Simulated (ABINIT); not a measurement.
# Zero-point renormalisation of the gap of ScF3 by perturbation theory, part 2 of 3

Wanted: Fan–Migdal and Debye–Waller terms at the band edges of ScF3, and their convergence with the wavevector mesh.

ABINIT 10.8.3; DFT LDA, scalar-relativistic, plane waves, PseudoDojo norm-conserving pseudopotentials.

So far. Step 4 (Phonons and first-order potentials): The ε∞ is isotropic, 2.27. Step 7 (The electron–phonon self-energy, k-mesh 6×6×6, fine …): On the mass shell the zero-point shift moves by +471 meV from the mesh before. The band edge has moved to another point of the mesh, so part of the change comes from another state. The relaxed cell has a = 3.970 Å (conventional setting).

## Step 8: Self-energy, k-mesh 9×9×9, fine mesh 9×9×9

A denser mesh for the sum, with the potentials interpolated from the coarse one.

File eph_q9.abi:

```
# electron-phonon self-energy
optdriver 7
eph_task 4
getddb_filepath "merged_DDB"
getdvdb_filepath "merged_DVDB"
getwfk_filepath "nscf9_26o_WFK"
getpot_filepath "gso_POT"
ddb_ngqpt 3 3 3
eph_ngqpt_fine 9 9 9
eph_stern 1
eph_intmeth 1
zcut 0.01 eV
tmesh 0.0 100.0 9
gw_qprange 0
symsigma 1
eph_frohl_ntheta 12
nfreqsp 241
freqspmax 2.4 eV
prtphdos 0
mixprec 1
boxcutmin 1.1
tolwfr 1.0d-14

# basis, mesh and filling
ecut 42.0
ngkpt 9 9 9
nshiftk 1
shiftk 0.0 0.0 0.0
istwfk *1
occopt 1
nband 26
nstep 100
diemac 9.0
prtebands 0
prtgsr 0

# cell and atoms
acell 7.50303207 7.50303207 7.50303207
rprim 
    1.0 0.0 0.0
    0.0 1.0 0.0
    0.0 0.0 1.0
ntypat 2
znucl 21 9
natom 4
typat 1 2 2 2
xred 
    0.0 0.0 0.0
    0.5 0.0 0.0
    0.0 0.5 0.0
    0.0 0.0 0.5
pp_dirpath "./pseudo"
pseudos "Sc.upf, F.upf"
```

Run with:

```console
$ OMP_NUM_THREADS=1 mpirun -n 8 abinit eph_q9.abi > eph_q9.log
```

Numbers of over 12 decimals in the logs are rounded to 6 here.

What it wrote:

```text
- input  file    -> eph_q9.abi
- output file    -> eph_q9.abo
- root for input  files -> eph_q9i
- root for output files -> eph_q9o

 Symmetries : space group Pm -3 m (#221); Bravais cP (primitive cubic)
================================================================================
 Values of the parameters that define the memory need of the present run
     intxc =       0    ionmov =       0      iscf =       7    lmnmax =       6
     lnmax =       6     mgfft =      27  mpssoang =       3    mqgrid =    3001
[...]
typat      1  2  2  2
           xangst      0.0000000000E+00  0.0000000000E+00  0.0000000000E+00
[...]
xcart      0.0000000000E+00  0.0000000000E+00  0.0000000000E+00
[...]
xred      0.0000000000E+00  0.0000000000E+00  0.0000000000E+00
[...]
0.0000000000E+00  5.0000000000E-01  0.0000000000E+00
                       0.0000000000E+00  0.0000000000E+00  5.0000000000E-01
             zcut      3.67493222E-04 Hartree
            znucl       21.00000    9.00000

================================================================================
```

Wall time 61 s (8 MPI ranks of Arm Neoverse V1, shared host); peak memory 0.16 GiB.

Bands 1 to 16 are filled; E_QP and Z are left blank where the level sits near a pole and the linearised equation fails. Self energy, by row:

```csv
T (K),k1,k2,k3,band,E_KS (eV),E_QP (eV),E_QP - E_KS (eV),Re Sigma(E_KS) (eV),Im Sigma(E_KS) (eV),Z,Fan-Migdal (eV),Debye-Waller (eV)
0,0.4444,0.4444,0.4444,16,-2.215,-,-,0.605,-0.035,-,-15.95,16.56
0,0.4444,0.4444,0.4444,17,5.898,-,-,-0.112,-0.093,-,-5.887,5.775
300,0.4444,0.4444,0.4444,16,-2.215,-,-,0.743,-0.084,-,-137.2,137.9
300,0.4444,0.4444,0.4444,17,5.898,-,-,-0.566,-0.16,-,-37.06,36.5
600,0.4444,0.4444,0.4444,16,-2.215,-,-,1.063,-0.223,-,-272.3,273.4
600,0.4444,0.4444,0.4444,17,5.898,-,-,-0.996,-0.263,-,-72.88,71.88
0,0,0,0,14,-2.75,-,-,0.46,-0.112,-,-13.08,13.54
0,0,0,0,15,-2.75,-,-,0.46,-0.112,-,-13.08,13.54
0,0,0,0,16,-2.75,-,-,0.46,-0.112,-,-13.08,13.54
0,0,0,0,17,4.201,-,-,-0.367,-0.013,-,-2.507,2.14
0,0,0,0,18,4.201,-,-,-0.367,-0.013,-,-2.507,2.14
0,0,0,0,19,4.201,-,-,-0.367,-0.013,-,-2.507,2.14
300,0,0,0,14,-2.75,-,-,0.706,-0.235,-,-105.2,105.9
300,0,0,0,15,-2.75,-,-,0.706,-0.235,-,-105.2,105.9
300,0,0,0,16,-2.75,-,-,0.706,-0.235,-,-105.2,105.9
300,0,0,0,17,4.201,-,-,-0.288,-0.029,-,-7.927,7.639
300,0,0,0,18,4.201,-,-,-0.288,-0.029,-,-7.927,7.639
300,0,0,0,19,4.201,-,-,-0.288,-0.029,-,-7.927,7.639
600,0,0,0,14,-2.75,-,-,1.064,-0.491,-,-208.4,209.5
600,0,0,0,15,-2.75,-,-,1.064,-0.491,-,-208.4,209.5
600,0,0,0,16,-2.75,-,-,1.064,-0.491,-,-208.4,209.5
600,0,0,0,17,4.201,-,-,-0.311,-0.071,-,-15.04,14.73
600,0,0,0,18,4.201,-,-,-0.311,-0.071,-,-15.04,14.73
600,0,0,0,19,4.201,-,-,-0.311,-0.071,-,-15.04,14.73
```

Non-adiabatic Allen-Heine-Cardona theory, fixed cell. Table of shift of the fundamental gap, on the mass shell by temperature:

```csv
temperature (K),"shift of the fundamental gap, on the mass shell (meV)"
0,-972
100,-955
200,-969
300,-1031
400,-1127
500,-1244
600,-1374
700,-1513
800,-1658
```

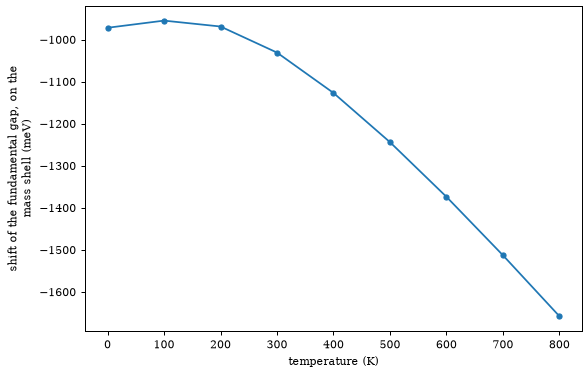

Shift of the fundamental gap, on the mass shell, plotted against temperature.

On the mass shell the zero-point shift moves by +17 meV from the mesh before. The band edge has moved to another point of the mesh, so part of the change comes from another state.

## Step 9: Self-energy, k-mesh 12×12×12, fine mesh 12×12×12

A denser mesh for the sum, with the potentials interpolated from the coarse one.

eph_q12.abi, as its differences from eph_q9.abi of step 8:

```diff
@@ -5,6 +5,6 @@
 getdvdb_filepath "merged_DVDB"
-getwfk_filepath "nscf9_26o_WFK"
+getwfk_filepath "nscf12_26o_WFK"
 getpot_filepath "gso_POT"
 ddb_ngqpt 3 3 3
-eph_ngqpt_fine 9 9 9
+eph_ngqpt_fine 12 12 12
 eph_stern 1
@@ -25,3 +25,3 @@
 ecut 42.0
-ngkpt 9 9 9
+ngkpt 12 12 12
 nshiftk 1
```

Run with:

```console
$ OMP_NUM_THREADS=1 mpirun -n 8 abinit eph_q12.abi > eph_q12.log
```

What it wrote:

```text
- input  file    -> eph_q12.abi
- output file    -> eph_q12.abo
- root for input  files -> eph_q12i
- root for output files -> eph_q12o

 Symmetries : space group Pm -3 m (#221); Bravais cP (primitive cubic)
================================================================================
 Values of the parameters that define the memory need of the present run
     intxc =       0    ionmov =       0      iscf =       7    lmnmax =       6
     lnmax =       6     mgfft =      27  mpssoang =       3    mqgrid =    3001
[...]
typat      1  2  2  2
           xangst      0.0000000000E+00  0.0000000000E+00  0.0000000000E+00
[...]
xcart      0.0000000000E+00  0.0000000000E+00  0.0000000000E+00
[...]
xred      0.0000000000E+00  0.0000000000E+00  0.0000000000E+00
[...]
0.0000000000E+00  5.0000000000E-01  0.0000000000E+00
                       0.0000000000E+00  0.0000000000E+00  5.0000000000E-01
             zcut      3.67493222E-04 Hartree
            znucl       21.00000    9.00000

================================================================================
```

Elapsed: 97 s, on 8 MPI ranks; peak memory 0.21 GiB; 13 min of CPU time.

Bands 1 to 16 are filled; E_QP and Z are left blank where the level sits near a pole and the linearised equation fails. Self energy, by row:

```csv
T (K),k1,k2,k3,band,E_KS (eV),E_QP (eV),E_QP - E_KS (eV),Re Sigma(E_KS) (eV),Im Sigma(E_KS) (eV),Z,Fan-Migdal (eV),Debye-Waller (eV)
0,0.5,0.5,0.5,14,-2.196,-,-,0.562,-0.029,-,-15.12,15.68
0,0.5,0.5,0.5,15,-2.196,-,-,0.562,-0.029,-,-15.12,15.68
0,0.5,0.5,0.5,16,-2.196,-,-,0.562,-0.029,-,-15.12,15.68
0,0.5,0.5,0.5,17,5.954,-,-,-0.052,-0.327,-,-5.741,5.689
0,0.5,0.5,0.5,18,5.954,-,-,-0.052,-0.327,-,-5.741,5.689
0,0.5,0.5,0.5,19,5.954,-,-,-0.052,-0.327,-,-5.741,5.689
300,0.5,0.5,0.5,14,-2.196,-,-,0.731,-0.098,-,-90.5,91.23
300,0.5,0.5,0.5,15,-2.196,-,-,0.731,-0.098,-,-90.5,91.23
300,0.5,0.5,0.5,16,-2.196,-,-,0.731,-0.098,-,-90.5,91.23
300,0.5,0.5,0.5,17,5.954,-,-,-0.339,-0.366,-,-27.88,27.54
300,0.5,0.5,0.5,18,5.954,-,-,-0.339,-0.366,-,-27.88,27.54
300,0.5,0.5,0.5,19,5.954,-,-,-0.339,-0.366,-,-27.88,27.54
600,0.5,0.5,0.5,14,-2.196,-,-,1.041,-0.252,-,-179,180.1
600,0.5,0.5,0.5,15,-2.196,-,-,1.041,-0.252,-,-179,180.1
600,0.5,0.5,0.5,16,-2.196,-,-,1.041,-0.252,-,-179,180.1
600,0.5,0.5,0.5,17,5.954,-,-,-0.603,-0.47,-,-54.56,53.96
600,0.5,0.5,0.5,18,5.954,-,-,-0.603,-0.47,-,-54.56,53.96
600,0.5,0.5,0.5,19,5.954,-,-,-0.603,-0.47,-,-54.56,53.96
0,0,0,0,14,-2.75,-,-,0.494,-0.231,-,-12.35,12.85
0,0,0,0,15,-2.75,-,-,0.494,-0.231,-,-12.35,12.85
0,0,0,0,16,-2.75,-,-,0.494,-0.231,-,-12.35,12.85
0,0,0,0,17,4.201,-,-,-0.357,-0.015,-,-2.489,2.132
0,0,0,0,18,4.201,-,-,-0.357,-0.015,-,-2.489,2.132
0,0,0,0,19,4.201,-,-,-0.357,-0.015,-,-2.489,2.132
300,0,0,0,14,-2.75,-,-,0.645,-0.414,-,-70.26,70.91
300,0,0,0,15,-2.75,-,-,0.645,-0.414,-,-70.26,70.91
300,0,0,0,16,-2.75,-,-,0.645,-0.414,-,-70.26,70.91
300,0,0,0,17,4.201,-,-,-0.304,-0.042,-,-7.873,7.569
300,0,0,0,18,4.201,-,-,-0.304,-0.042,-,-7.873,7.569
300,0,0,0,19,4.201,-,-,-0.304,-0.042,-,-7.873,7.569
600,0,0,0,14,-2.75,-,-,0.887,-0.828,-,-138.7,139.5
600,0,0,0,15,-2.75,-,-,0.887,-0.828,-,-138.7,139.5
600,0,0,0,16,-2.75,-,-,0.887,-0.828,-,-138.7,139.5
600,0,0,0,17,4.201,-,-,-0.275,-0.14,-,-14.87,14.59
600,0,0,0,18,4.201,-,-,-0.275,-0.14,-,-14.87,14.59
600,0,0,0,19,4.201,-,-,-0.275,-0.14,-,-14.87,14.59
```

Non-adiabatic Allen-Heine-Cardona theory, fixed cell. Shift of the fundamental gap, on the mass shell against temperature:

```csv
temperature (K),"shift of the fundamental gap, on the mass shell (meV)"
0,-919
100,-922
200,-964
300,-1035
400,-1121
500,-1217
600,-1316
700,-1420
800,-1525
```

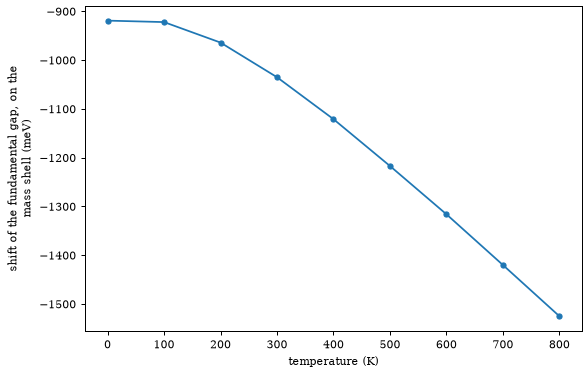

Shift of the fundamental gap, on the mass shell, plotted against temperature.

On the mass shell the zero-point shift moves by +53 meV from the mesh before. The band edge has moved to another point of the mesh, so part of the change comes from another state.

## Step 10: Bands for the sum, k-mesh 18×18×18

Against step 5, at the same geometry, the k-mesh changes.

File nscf18_26.abi:

```
# bands on the mesh of the sum
iscf -2
getden_filepath "gso_DEN"
tolwfr 1.0d-16
nbdbuf 4
prtwf 1

# basis, mesh and filling
ecut 42.0
ngkpt 18 18 18
nshiftk 1
shiftk 0.0 0.0 0.0
istwfk *1
occopt 1
nband 30
nstep 100
diemac 9.0
prtebands 0
prtgsr 0

# cell and atoms
acell 7.50303207 7.50303207 7.50303207
rprim 
    1.0 0.0 0.0
    0.0 1.0 0.0
    0.0 0.0 1.0
ntypat 2
znucl 21 9
natom 4
typat 1 2 2 2
xred 
    0.0 0.0 0.0
    0.5 0.0 0.0
    0.0 0.5 0.0
    0.0 0.0 0.5
pp_dirpath "./pseudo"
pseudos "Sc.upf, F.upf"
```

The mesh is denser.

Run with:

```console
$ OMP_NUM_THREADS=1 mpirun -n 8 abinit nscf18_26.abi > nscf18_26.log
```

What it wrote:

```text
- input  file    -> nscf18_26.abi
- output file    -> nscf18_26.abo
- root for input  files -> nscf18_26i
- root for output files -> nscf18_26o

 Symmetries : space group Pm -3 m (#221); Bravais cP (primitive cubic)
================================================================================
 Values of the parameters that define the memory need of the present run
     intxc =       0    ionmov =       0      iscf =      -2    lmnmax =       6
     lnmax =       6     mgfft =      45  mpssoang =       3    mqgrid =    3001
[...]
[...]
                       outvars : Printing only first  50 k-points.
           xangst      0.0000000000E+00  0.0000000000E+00  0.0000000000E+00
[...]
xcart      0.0000000000E+00  0.0000000000E+00  0.0000000000E+00
[...]
xred      0.0000000000E+00  0.0000000000E+00  0.0000000000E+00
[...]
0.0000000000E+00  5.0000000000E-01  0.0000000000E+00
                       0.0000000000E+00  0.0000000000E+00  5.0000000000E-01
            znucl       21.00000    9.00000

================================================================================
```

It took 2.1 min on 8 MPI ranks; peak memory 0.14 GiB.

Numbers from this step:

```yaml
gap_on_the_mesh_of_this_run: 6.397 eV
```

Against step 5 (now k-mesh 18×18×18), the gap on the mesh of this run goes from 6.56 eV to 6.40 eV.

## Step 11: Self-energy, k-mesh 18×18×18, fine mesh 18×18×18

A denser mesh for the sum, with the potentials interpolated from the coarse one.

eph_q18.abi, as its differences from eph_q12.abi of step 9:

```diff
@@ -5,6 +5,6 @@
 getdvdb_filepath "merged_DVDB"
-getwfk_filepath "nscf12_26o_WFK"
+getwfk_filepath "nscf18_26o_WFK"
 getpot_filepath "gso_POT"
 ddb_ngqpt 3 3 3
-eph_ngqpt_fine 12 12 12
+eph_ngqpt_fine 18 18 18
 eph_stern 1
@@ -25,3 +25,3 @@
 ecut 42.0
-ngkpt 12 12 12
+ngkpt 18 18 18
 nshiftk 1
```

Run with:

```console
$ OMP_NUM_THREADS=1 mpirun -n 8 abinit eph_q18.abi > eph_q18.log
```

What it wrote:

```text
- input  file    -> eph_q18.abi
- output file    -> eph_q18.abo
- root for input  files -> eph_q18i
- root for output files -> eph_q18o

 Symmetries : space group Pm -3 m (#221); Bravais cP (primitive cubic)
================================================================================
 Values of the parameters that define the memory need of the present run
     intxc =       0    ionmov =       0      iscf =       7    lmnmax =       6
     lnmax =       6     mgfft =      27  mpssoang =       3    mqgrid =    3001
[...]
typat      1  2  2  2
           xangst      0.0000000000E+00  0.0000000000E+00  0.0000000000E+00
[...]
xcart      0.0000000000E+00  0.0000000000E+00  0.0000000000E+00
[...]
xred      0.0000000000E+00  0.0000000000E+00  0.0000000000E+00
[...]
0.0000000000E+00  5.0000000000E-01  0.0000000000E+00
                       0.0000000000E+00  0.0000000000E+00  5.0000000000E-01
             zcut      3.67493222E-04 Hartree
            znucl       21.00000    9.00000

================================================================================
```

Run time: 4.2 min. Hardware: 8 MPI ranks; peak memory 0.37 GiB; 33 min of CPU time.

Bands 1 to 16 are filled; E_QP and Z are left blank where the level sits near a pole and the linearised equation fails. Self energy, by row:

```csv
T (K),k1,k2,k3,band,E_KS (eV),E_QP (eV),E_QP - E_KS (eV),Re Sigma(E_KS) (eV),Im Sigma(E_KS) (eV),Z,Fan-Migdal (eV),Debye-Waller (eV)
0,0.5,0.5,0.5,14,-2.196,-,-,0.563,-0.034,-,-15.2,15.77
0,0.5,0.5,0.5,15,-2.196,-,-,0.563,-0.034,-,-15.2,15.77
0,0.5,0.5,0.5,16,-2.196,-,-,0.563,-0.034,-,-15.2,15.77
0,0.5,0.5,0.5,17,5.954,-,-,0.048,-0.388,-,-5.654,5.702
0,0.5,0.5,0.5,18,5.954,-,-,0.048,-0.388,-,-5.654,5.702
0,0.5,0.5,0.5,19,5.954,-,-,0.048,-0.388,-,-5.654,5.702
300,0.5,0.5,0.5,14,-2.196,-,-,0.714,-0.102,-,-103.8,104.5
300,0.5,0.5,0.5,15,-2.196,-,-,0.714,-0.102,-,-103.8,104.5
300,0.5,0.5,0.5,16,-2.196,-,-,0.714,-0.102,-,-103.8,104.5
300,0.5,0.5,0.5,17,5.954,-,-,-0.322,-0.449,-,-30.54,30.22
300,0.5,0.5,0.5,18,5.954,-,-,-0.322,-0.449,-,-30.54,30.22
300,0.5,0.5,0.5,19,5.954,-,-,-0.322,-0.449,-,-30.54,30.22
600,0.5,0.5,0.5,14,-2.196,-,-,0.991,-0.269,-,-205.6,206.6
600,0.5,0.5,0.5,15,-2.196,-,-,0.991,-0.269,-,-205.6,206.6
600,0.5,0.5,0.5,16,-2.196,-,-,0.991,-0.269,-,-205.6,206.6
600,0.5,0.5,0.5,17,5.954,-,-,-0.655,-0.596,-,-59.96,59.31
600,0.5,0.5,0.5,18,5.954,-,-,-0.655,-0.596,-,-59.96,59.31
600,0.5,0.5,0.5,19,5.954,-,-,-0.655,-0.596,-,-59.96,59.31
0,0,0,0,14,-2.75,-,-,0.489,-0.193,-,-12.42,12.91
0,0,0,0,15,-2.75,-,-,0.489,-0.193,-,-12.42,12.91
0,0,0,0,16,-2.75,-,-,0.489,-0.193,-,-12.42,12.91
0,0,0,0,17,4.201,-,-,-0.353,-0.019,-,-2.481,2.128
0,0,0,0,18,4.201,-,-,-0.353,-0.019,-,-2.481,2.128
0,0,0,0,19,4.201,-,-,-0.353,-0.019,-,-2.481,2.128
300,0,0,0,14,-2.75,-,-,0.681,-0.371,-,-80.06,80.75
300,0,0,0,15,-2.75,-,-,0.681,-0.371,-,-80.06,80.75
300,0,0,0,16,-2.75,-,-,0.681,-0.371,-,-80.06,80.75
300,0,0,0,17,4.201,3.924,-0.277,-0.298,-0.067,0.931,-7.804,7.507
300,0,0,0,18,4.201,3.924,-0.277,-0.298,-0.067,0.931,-7.804,7.507
300,0,0,0,19,4.201,3.924,-0.277,-0.298,-0.067,0.931,-7.804,7.507
600,0,0,0,14,-2.75,-,-,0.973,-0.741,-,-158.2,159.2
600,0,0,0,15,-2.75,-,-,0.973,-0.741,-,-158.2,159.2
600,0,0,0,16,-2.75,-,-,0.973,-0.741,-,-158.2,159.2
600,0,0,0,17,4.201,-,-,-0.287,-0.181,-,-14.75,14.47
600,0,0,0,18,4.201,-,-,-0.287,-0.181,-,-14.75,14.47
600,0,0,0,19,4.201,-,-,-0.287,-0.181,-,-14.75,14.47
```

Non-adiabatic Allen-Heine-Cardona theory, fixed cell. Shift of the fundamental gap, on the mass shell against temperature:

```csv
temperature (K),"shift of the fundamental gap, on the mass shell (meV)"
0,-916
100,-914
200,-948
300,-1012
400,-1092
500,-1182
600,-1278
700,-1377
800,-1478
```

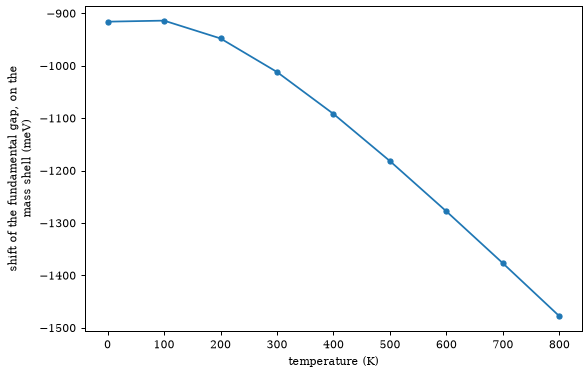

Shift of the fundamental gap, on the mass shell, plotted against temperature.

On the mass shell the zero-point shift moves by +3 meV from the mesh before.

[end of part 2 of 3]

[Launcher and loader lines and one remark on files are left out of these logs.]

[Logs are printed without paths, hosts, clocks, repeated set-up lines and the standing remarks that a program may print on its own settings, such as how far it seeks lower states.]

[Hosts, paths, dates, database ids (printed as entryN), source tags and the programs' standing remarks are cut or masked in the printed files.]
